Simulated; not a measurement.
# Formation energy of F_C in SiC

F on a C site (F_C) in SiC (P6₃mc), in a supercell of 108 atoms. The total energies were computed with r²SCAN. Formation energies are given with chemical potentials of the pure elements. For C that is the C-rich limit. Other conditions shift all charge states alike, by an amount that depends on the compounds of F too. The solid line is the lowest formation energy, dotted lines continue each charge state, and the slope is the charge.

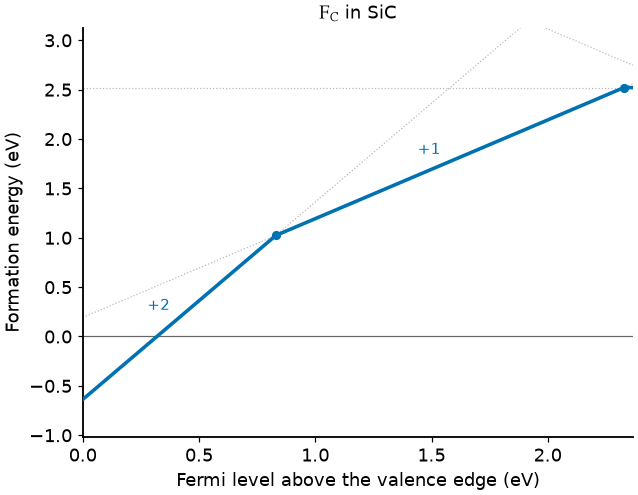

From the valence edge to the conduction edge the lowest charge state goes +2 → +1 → 0. The transition levels are ε(+2/+1) = 0.83 eV and ε(+1/0) = 2.33 eV, counted from the valence edge. ε(+1/0) lies so close to a band edge that a cell of 108 atoms can't tell it from a shallow level. The formation energy is negative below about 0.3 eV; the crystal would take up the defect until the Fermi level leaves that range.

Charge states from +2 to −1 were run. The corrections for finite cell size reach 0.61 eV. The gap is 2.37 eV in r²SCAN, as a rule still less than the measured one. The chemical potential of F is that of the pure element; where a compound with the host's elements holds it more firmly, the true limit is lower, which raises all these energies alike and leaves the levels alone.

Wall times in the study that this comes from, which may hold more runs than are used here, all on 4 threads of Arm Neoverse V1, shared host:

| run | level | formula | atoms | charge | k-mesh | cutoff | runs | wall time |
| --- | --- | --- | --- | --- | --- | --- | --- | --- |
| relaxation of atoms | r2SCAN | Si54C53F | 108 | -1 | 1×1×1 | 500 eV | 1 | 14 min |
| relaxation of atoms | r2SCAN, spin-polarised | Si54C53F | 108 | 0 | 1×1×1 | 500 eV | 1 | 38 min |
| relaxation of atoms | r2SCAN | Si54C53F | 108 | +1 | 1×1×1 | 500 eV | 1 | 7.2 min |
| relaxation of atoms | r2SCAN, spin-polarised | Si54C53F | 108 | +2 | 1×1×1 | 500 eV | 1 | 16 min |
| relaxation of atoms | r2SCAN, spin-polarised | Si54C53F | 108 | -1 | 1×1×1 | 500 eV | 1 | 22 min |
| relaxation of atoms and bands | r2SCAN | SiC | 12 | 0 | 3×3×1 | 500 eV | 1 | 77 s |
| SCF, from a saved state | r2SCAN | Si54C53F | 108 | -1 | 2×2×2 | 500 eV | 1 | 4.3 min |
| SCF, from a saved state | r2SCAN, spin-polarised | Si54C53F | 108 | 0 | 2×2×2 | 500 eV | 4 | 10 to 11 min each |
| SCF and fields at the nuclei, from a saved state | r2SCAN, spin-polarised | Si54C53F | 108 | 0 | 2×2×2 | 500 eV | 1 | 9.5 min |
| SCF, from a saved state | r2SCAN | Si54C53F | 108 | +1 | 2×2×2 | 500 eV | 1 | 4.1 min |
| SCF and fields at the nuclei, from a saved state | r2SCAN, spin-polarised | Si54C53F | 108 | +2 | 2×2×2 | 500 eV | 1 | 9.8 min |
| SCF and fields at the nuclei, from a saved state | r2SCAN, spin-polarised | Si54C53F | 108 | -1 | 2×2×2 | 500 eV | 1 | 11 min |
| SCF and bands | r2SCAN | SiC | 12 | 0 | 6×6×2 | 500 eV | 1 | 77 s |
| place-levels (post-processing) | r2SCAN | Si54C53F | 108 | 0 | – | – | 1 | 0.86 s |

Each time is that of one step. Some steps read the files of earlier runs, which need not all be listed here.
